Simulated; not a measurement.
**AlNi3: which magnetic order is lowest**

Does AlNi3 prefer parallel or opposed moments?

Main program and level: unnamed code; LDA; plane-wave spin-polarised DFT, collinear, default PAW files, self-consistent single point.

## (1) The structure

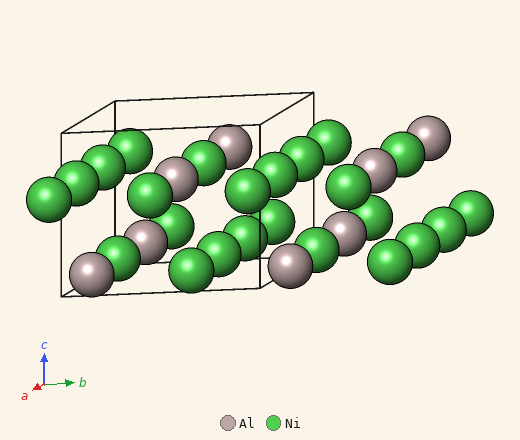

Start, viewed slightly off an axis; aluminium light grey, nickel green. 2×2×1 cells are drawn.

As a file:

```cif
data_structure
_symmetry_space_group_name_H-M 'P 1'
_symmetry_Int_Tables_number 1
_cell_length_a 5.0091
_cell_length_b 5.0091
_cell_length_c 4.0403
_cell_angle_alpha 90.000
_cell_angle_beta 90.000
_cell_angle_gamma 120.000
_cell_volume 87.79
loop_
_atom_site_label
_atom_site_type_symbol
_atom_site_fract_x
_atom_site_fract_y
_atom_site_fract_z
_atom_site_occupancy
Al1 Al 0.66667 0.33333 0.25000 1
Al2 Al 0.33333 0.66667 0.75000 1
Ni3 Ni 0.32852 0.16426 0.75000 1
Ni4 Ni 0.83574 0.16426 0.75000 1
Ni5 Ni 0.83574 0.67148 0.75000 1
Ni6 Ni 0.67148 0.83574 0.25000 1
Ni7 Ni 0.16426 0.83574 0.25000 1
Ni8 Ni 0.16426 0.32852 0.25000 1
```

## (2) Run 1 (ferro ++++++)

A self-consistent run from these starting moments shows which magnetic state they lead to.

All moments start parallel, the simplest order.

Input file input.yaml:

```yaml
crystal:
  lattice:
    - [5.0091156652, 0.0, 0.0]
    - [-2.5045578326, 4.3380214166, 0.0]
    - [0.0, 0.0, 4.04025638]
  atoms:
    - { symbol: Al, position: [0.66666667, 0.33333333, 0.25] }
    - { symbol: Al, position: [0.33333333, 0.66666667, 0.75] }
    - { symbol: Ni, position: [0.32852, 0.16426, 0.75], spin: 1.0 }
    - { symbol: Ni, position: [0.83574, 0.16426, 0.75], spin: 1.0 }
    - { symbol: Ni, position: [0.83574, 0.67148, 0.75], spin: 1.0 }
    - { symbol: Ni, position: [0.67148, 0.83574, 0.25], spin: 1.0 }
    - { symbol: Ni, position: [0.16426, 0.83574, 0.25], spin: 1.0 }
    - { symbol: Ni, position: [0.16426, 0.32852, 0.25], spin: 1.0 }
magnetization:
  spin_polarized: true
kpoints:
  mp_grid: { grid: [8, 8, 8] }
hamiltonian:
  xc: lda
scf:
  occupations: { method: fermi_dirac, width: 0.1 }
checkpoint:
  write: ground.run
  compress: false
  write_wavefunctions: false
  write_every: 100000
```

On the command line:

```console
$ dft run input.yaml --threads 4 --pin off --max-ram 8192MiB --backend cpu --events-out ev --progress --plain --runs-dir out
```

Numbers of over 12 decimals in the logs are rounded to 6 here.

Output:

```text
Engine: dft, aarch64-unknown-linux-gnu
Pseudopotentials: kind: paw
Pseudopotential: Al, paw, valence charge 3, recommended cutoff 420 eV (normal), Al.paw
Pseudopotential: Ni, paw, valence charge 18, recommended cutoff 420 eV (normal), Ni.paw
Functional definition: SPW92
  exchange = slater_x
  correlation = pw_c
Crystal: 8 atoms, lattice volume = 87.793 Å³
Basis set: ecut = 420 eV, 1687 PW (Γ)
Bands: 72, of which v1, the nominal top of the filled ones, is band 57 counted from 1 (56 counted from 0)
Symmetry: 24 space group operations
Space group: P63/mmc (ITA 194), of the structure as read, at distance tolerance 4.4e-5 Å
Magnetic group: BNS 194.263 (UNI 1493), of the structure as read, at distance tolerance 4.4e-5 Å
k-points: 50 of 512
Non-local potential: Al, projectors of the file, l = 0: 2, l = 1: 2, l = 2: 1
Non-local potential: Ni, projectors of the file, l = 0: 3, l = 1: 2, l = 2: 3, l = 3: 1
PAW form: soft (Blöchl's): semilocal exchange-correlation on the pseudo side does not see the compensation charge
PAW frozen core: Al, regenerated for the run's functional, and the local potential with it (the file was generated under x = pbe(κ = 0.804, μ = 0.219515), c = pbe(β = 0.066725))
PAW frozen core: Ni, regenerated for the run's functional, and the local potential with it (the file was generated under x = pbe(κ = 0.804, μ = 0.219515), c = pbe(β = 0.066725))
PAW one-centre angular grid: Al, 110 points (default); XC on 64 Gauss nodes
PAW one-centre angular grid: Ni, 590 points (default); XC on 64 Gauss nodes
Initial density: superposition of atomic densities (chi_scale 0.1, normalization cell)
Starting moments: Σ|m| = 6 μB on 6 of 8 sites
Initial wavefunctions: pseudopotential atomic-orbital guess
Functional: x = slater, c = lda
SCF iter   1: F=—  HF=-35664.326483 eV  |F-HF|=—  |Δ(HF+E_count)|=         —  Δρ=1.23e-1 (↑1.23e-1 ↓3.98e-2)  dr2=5.46e0  dr2_m=4.44e0  M=1.935 μB ∫|m|=2.243 μB  β_m=0.30  ethr=3.10e-3  ⟨swp⟩=5.2  Hψ=25686  notcnv=0  defer=95
Mixer restart at iter 1: flushing history
preconditioner: auto → Kerker (q_TF=auto, 2.850 Å⁻¹)  [metal: Δε(μ)=0.009 eV  Ē_g=7.789 eV  σ=0.100 eV  W_gap=0.02  n_scr=26 (ndim 8)  ℏωp=32.2 eV  f_vac=0.000  D(μ)=7.75/eV (n_scr^D=94)]
spin=Collinear: Kerker preconditioning applied to the charge; magnetization (m = ρ↑ − ρ↓) channel mixes plain (no charge-response kernel on spin).
SCF iter   2: F=—  HF=-35662.676878 eV  |F-HF|=—  |Δ(HF+E_count)|=    1.65e0  Δρ=7.48e-2 (↑5.09e-2 ↓7.48e-2)  dr2=7.96e-1  dr2_m=3.04e0  M=1.535 μB ∫|m|=1.814 μB  β_m=0.42  ethr=3.10e-3  ⟨swp⟩=2.1  Hψ=12067  notcnv=0  defer=388
SCF iter   3: F=—  HF=-35666.247476 eV  |F-HF|=—  |Δ(HF+E_count)|=    3.57e0  Δρ=5.96e-2 (↑3.41e-2 ↓5.96e-2)  dr2=8.93e-1  dr2_m=1.70e0  M=1.149 μB ∫|m|=1.395 μB  β_m=0.44  ethr=6.99e-4  ⟨swp⟩=2.1  Hψ=11475  notcnv=0  defer=397
SCF iter   4: F=—  HF=-35669.497031 eV  |F-HF|=—  |Δ(HF+E_count)|=    3.25e0  Δρ=3.61e-2 (↑9.88e-3 ↓3.61e-2)  dr2=8.64e-1  dr2_m=3.83e-1  M=0.517 μB ∫|m|=0.665 μB  β_m=0.69  ethr=6.99e-4  ⟨swp⟩=2.9  Hψ=12270  notcnv=0  defer=402
SCF iter   5: F=—  HF=-35669.660597 eV  |F-HF|=—  |Δ(HF+E_count)|=   1.64e-1  Δρ=1.03e-2 (↑1.02e-2 ↓1.03e-2)  dr2=1.68e-1  dr2_m=2.53e-4  M=0.015 μB ∫|m|=0.036 μB  β_m=0.84  ethr=6.99e-4  ⟨swp⟩=3.0  Hψ=12896  notcnv=0  defer=443
SCF iter   6: F=—  HF=-35669.757115 eV  |F-HF|=—  |Δ(HF+E_count)|=   9.65e-2  Δρ=4.35e-3 (↑4.35e-3 ↓3.47e-3)  dr2=2.86e-2  dr2_m=1.74e-4  M=0.029 μB ∫|m|=0.043 μB  β_m=0.92  ethr=1.48e-4  ⟨swp⟩=2.0  Hψ=11251  notcnv=0  defer=478
SCF iter   7: F=—  HF=-35669.760705 eV  |F-HF|=—  |Δ(HF+E_count)|=   3.59e-3  Δρ=8.79e-4 (↑8.79e-4 ↓5.30e-4)  dr2=1.15e-3  dr2_m=2.73e-5  M=0.011 μB ∫|m|=0.016 μB  β_m=0.96  ethr=2.51e-5  ⟨swp⟩=2.0  Hψ=10240  notcnv=0  defer=478
SCF iter   8: F=—  HF=-35669.760936 eV  |F-HF|=—  |Δ(HF+E_count)|=   2.30e-4  Δρ=3.59e-4 (↑3.59e-4 ↓2.82e-4)  dr2=2.59e-4  dr2_m=1.25e-6  M=0.002 μB ∫|m|=0.003 μB  β_m=0.98  ethr=1.01e-6  ⟨swp⟩=2.3  Hψ=9997  notcnv=0  defer=478
SCF iter   9: F=—  HF=-35669.760939 eV  |F-HF|=—  |Δ(HF+E_count)|=   3.40e-6  Δρ=1.29e-4 (↑1.29e-4 ↓1.16e-4)  dr2=3.79e-5  dr2_m=4.26e-8  M=0.000 μB ∫|m|=0.001 μB  β_m=0.99  ethr=2.27e-7  ⟨swp⟩=1.8  Hψ=8832  notcnv=0  defer=478
SCF iter  10: F=—  HF=-35669.760936 eV  |F-HF|=—  |Δ(HF+E_count)|=   3.06e-6  Δρ=7.60e-6 (↑6.74e-6 ↓7.60e-6)  dr2=1.53e-7  dr2_m=8.49e-10  M=0.000 μB ∫|m|=0.000 μB  β_m=0.98  ethr=3.32e-8  ⟨swp⟩=2.0  Hψ=9621  notcnv=0  defer=478
SCF iter  11: F=—  HF=-35669.760936 eV  |F-HF|=—  |Δ(HF+E_count)|=   3.23e-8  Δρ=4.18e-6 (↑4.18e-6 ↓1.47e-6)  dr2=1.89e-8  dr2_m=1.63e-9  M=0.000 μB ∫|m|=0.000 μB  β_m=0.99  ethr=1.34e-10  ⟨swp⟩=2.0  Hψ=12442  notcnv=0  defer=478
SCF iter  12: F=—  HF=-35669.760936 eV  |F-HF|=—  |Δ(HF+E_count)|=   3.55e-9  Δρ=1.64e-6 (↑1.64e-6 ↓7.43e-7)  dr2=3.38e-9  dr2_m=1.73e-10  M=0.000 μB ∫|m|=0.000 μB  β_m=0.99  ethr=1.66e-11  ⟨swp⟩=1.6  Hψ=8349  notcnv=0  defer=478
SCF iter  13: F=-35669.760936 eV  HF=-35669.760936 eV  |F-HF|=6.55e-11  |Δ(HF+E_count)|=    0.00e0  Δρ=1.78e-7 (↑1.78e-7 ↓1.62e-7)  dr2=7.62e-11  dr2_m=1.23e-13  M=0.000 μB ∫|m|=0.000 μB  ethr=2.96e-12  ⟨swp⟩=1.6  Hψ=17663  notcnv=0
SCF 1 converged in 13 iterations: F = -35669.760936 eV  dr2 = 7.62e-11
  greatest PAW one-centre occupation: 1.001 electrons in one spin orbital (limit 2), on the Ni atom at site 5 (counted from 0), in its partial waves of l = 1
WARN: the starting moments were not kept: the SCF closed with an absolute magnetisation of 2.0e-6 μB, where they sum to 6 μB in size (6 sites). That is at most 0.1 of that sum. Measured as dr2_m measures the in/out step, that magnetisation stands 1.6e-12 eV from none, at or under the dr2_threshold of 1.0e-7 eV: it is no larger than a step whose dr2_m would equal this threshold. The system may hold no moment; this SCF [...]
SCF converged after 13 iterations
Magnetization: 0.0000 μB (57.0000 up, 57.0000 down)
Absolute magnetization: 0.0000 μB (∫|ρ↑−ρ↓|, with the PAW one-centre terms)
Spin contamination: 0.0000 ħ² per cell (⟨S²⟩ above its minimum at these occupations)
Per-site moments (μB) at R_I (Å): [(-9.93132016716681e-9, 1.029820), (-9.931320693233933e-9, 1.029820), (3.263558633784138e-7, 1.018212), (3.2635586355249645e-7, 1.018212), (3.263558634523533e-7, 1.018212), (3.263558639929952e-7, 1.018212), (3.2635586420907436e-7, 1.018212), (3.2635586408595404e-7, 1.018212)]
Free energy (F): -35669.760936 eV
Harris-Foulkes:  -35669.760936 eV  (|F-HF|=6.55e-11)
Internal energy: -35669.492144 eV  (E = F + TS)
E sigma→0 (E₀):  -35669.626540 eV
Entropy (-TS):   -0.268791 eV (-33.599 meV/atom)
Fermi energy:    16.032739 eV
--- Per-component energies (eV) ---
  E_band       = -1827.164550
  E_kinetic    = 1763.354239
  E_local      = -23976.930703  (includes V_loc(G=0)·N_el)
  E_nonlocal   = 3856.320856
  E_hartree    = 10213.238114
  E_xc         = -592.777461
  E_vxc        = -724.143733  (∫ρ·V_xc dr)
  E_paw        = -10271.024119  (= ΣΔE_a)
  E_vpaw       = -3172.245765  (= ΣTr[D̂ρ^β])
  E_aug_tail   = 0.002605  (compensation charges beyond the density's cutoff)
  E_ewald      = -16664.391831
  E_core_change = 2.716156  (= ΣΔE_core)
  E_smearing   = -0.268791  (= −TS)
  E_closure    = 0.000000  (closes the sum)
  Σ components = -35669.760936   (vs F -35669.760936, Δ=0.00e0)
```

Run time: 12 s. Hardware: 4 threads of Arm Neoverse V2, shared host; peak memory 0.75 GiB; 47 s of CPU time.

Reading the cycles: dr2 is the Hartree energy of the density residual (eV), the measure of convergence; HF is the Harris–Foulkes estimate of the energy, which meets the free energy F at convergence.

The site moment vanishes on all atoms.

The run ends non-magnetic by the rule used here (no moment over 0.15 μB; the largest is 0.000).

## (3) Run 2 (antiferro ++−+−−)

Now an order with opposed moments, at the same cutoff and smearing.

input.yaml, the sections that differ from step 2:

```yaml
crystal:
  lattice:
    - [5.0091156652, 0.0, 0.0]
    - [-2.5045578326, 4.3380214166, 0.0]
    - [0.0, 0.0, 4.04025638]
  atoms:
    - { symbol: Al, position: [0.66666667, 0.33333333, 0.25] }
    - { symbol: Al, position: [0.33333333, 0.66666667, 0.75] }
    - { symbol: Ni, position: [0.32852, 0.16426, 0.75], spin: 1.0 }
    - { symbol: Ni, position: [0.83574, 0.16426, 0.75], spin: 1.0 }
    - { symbol: Ni, position: [0.83574, 0.67148, 0.75], spin: -1.0 }
    - { symbol: Ni, position: [0.67148, 0.83574, 0.25], spin: 1.0 }
    - { symbol: Ni, position: [0.16426, 0.83574, 0.25], spin: -1.0 }
    - { symbol: Ni, position: [0.16426, 0.32852, 0.25], spin: -1.0 }
# magnetization, kpoints, hamiltonian, scf, checkpoint: as in step 2
```

Output:

```text
[...]
Crystal: 8 atoms, lattice volume = 87.793 Å³
Basis set: ecut = 420 eV, 1687 PW (Γ)
Bands: 72, of which v1, the nominal top of the filled ones, is band 57 counted from 1 (56 counted from 0)
Symmetry: 2 space group operations
[...]
k-points: 170 of 512 (time reversal used)
[...]
Starting moments: Σ|m| = 6 μB on 6 of 8 sites
Starting magnetic order: altermagnet, d-wave, planar spin-momentum locking; spin-degenerate planes through Γ normal to [1 -1 0], [1 1 0] of the run's lattice
[...]
SCF iter   1: F=—  HF=-35664.653072 eV  |F-HF|=—  |Δ(HF+E_count)|=         —  Δρ=1.15e-1 (↑1.15e-1 ↓1.15e-1)  dr2=5.49e0  dr2_m=8.36e0  M=-0.001 μB ∫|m|=0.963 μB  β_m=0.30  ethr=3.10e-3  ⟨swp⟩=5.1  Hψ=87119  notcnv=0  defer=377
[...]
SCF iter  17: F=-35669.760936 eV  HF=-35669.760936 eV  |F-HF|=1.71e-8  |Δ(HF+E_count)|=  6.84e-10  Δρ=2.59e-6 (↑2.59e-6 ↓2.56e-6)  dr2=1.74e-8  dr2_m=9.06e-13  M=0.000 μB ∫|m|=0.000 μB  ethr=5.29e-12  ⟨swp⟩=1.6  Hψ=61550  notcnv=0
SCF 1 converged in 17 iterations: F = -35669.760936 eV  dr2 = 1.74e-8
[...]
SCF converged after 17 iterations
Magnetization: 0.0000 μB (57.0000 up, 57.0000 down)
Absolute magnetization: 0.0000 μB (∫|ρ↑−ρ↓|, with the PAW one-centre terms)
[...]
Per-site moments (μB) at R_I (Å): [(-1.164812916912207e-8, 1.029820), (-1.2378798063502796e-8, 1.029820), (1.6223163180573136e-7, 1.018212), (5.547863220918524e-7, 1.018212), (2.3295093080317578e-8, 1.018212), (3.191623731417541e-7, 1.018212), (-2.066271531825339e-7, 1.018212), (1.7595327173608247e-7, 1.018212)]
Free energy (F): -35669.760936 eV
[...]
Internal energy: -35669.492145 eV  (E = F + TS)
E sigma→0 (E₀):  -35669.626540 eV
Entropy (-TS):   -0.268791 eV (-33.599 meV/atom)
Fermi energy:    16.032733 eV
[...]
--- Band table (eV; the first three rows and the last of 340) ---
  k-point 0 ↑: bands = [... 53 lower, 15.7812, 15.9297, 16.0291, 16.0694, 16.8026, 16.8026, 17.0789, 18.0581, ... 11 higher]
  k-point 1 ↑: bands = [... 53 lower, 15.7163, 15.8914, 15.9731, 16.0649, 16.6839, 16.6839, 17.1092, 17.9738, ... 11 higher]
  k-point 2 ↑: bands = [... 53 lower, 15.6398, 15.6725, 15.9682, 16.0519, 16.3413, 16.3414, 17.0678, 17.6840, ... 11 higher]
  k-point 169 ↓: bands = [... 53 lower, 15.3786, 15.7074, 15.7074, 15.8395, 15.8395, 16.9796, 16.9796, 17.3991, ... 11 higher]
```

The job ended after 4.7 min (4 threads; peak memory 2.2 GiB; 19 min of CPU time).

The site moment vanishes on all atoms.

The run ends non-magnetic by the rule used here (no moment over 0.15 μB; the largest is 0.000).

## (4) Results

| Property | Result |
| --- | --- |
| lowest state found | non-magnetic |
| starts that kept a moment | 0 of 2 |

None of the 2 starts keeps a moment, so these runs find no magnetism at this level; orders in larger cells may still exist. The runs' energies spread over under 0.001 meV an atom.

**Limits.** Only free energies at a smearing of 0.1 eV are compared; with states at the Fermi level the differences shift at zero width. Only 1 distinct collinear end states were compared; further patterns, canted and longer-period orders are not in the ranking. The cell is a computed entry of a database, at its computed volume; whether it is the phase that this substance takes at low temperature was not checked, so the results belong to this structure alone.

[Logs and program files are shortened in this print: banners, set-up blocks, solver, clock and traceback lines can be left out without a mark of their own.]

[Logs are printed without paths, hosts, clocks, repeated set-up lines and the standing remarks that a program may print on its own settings, such as how far it seeks lower states.]

[Hosts, paths, dates, database ids (printed as entryN), source tags and the programs' standing remarks are cut or masked in the printed files.]

[Where a cell is said to come from a database of computed structures, the database is the Materials Project.]
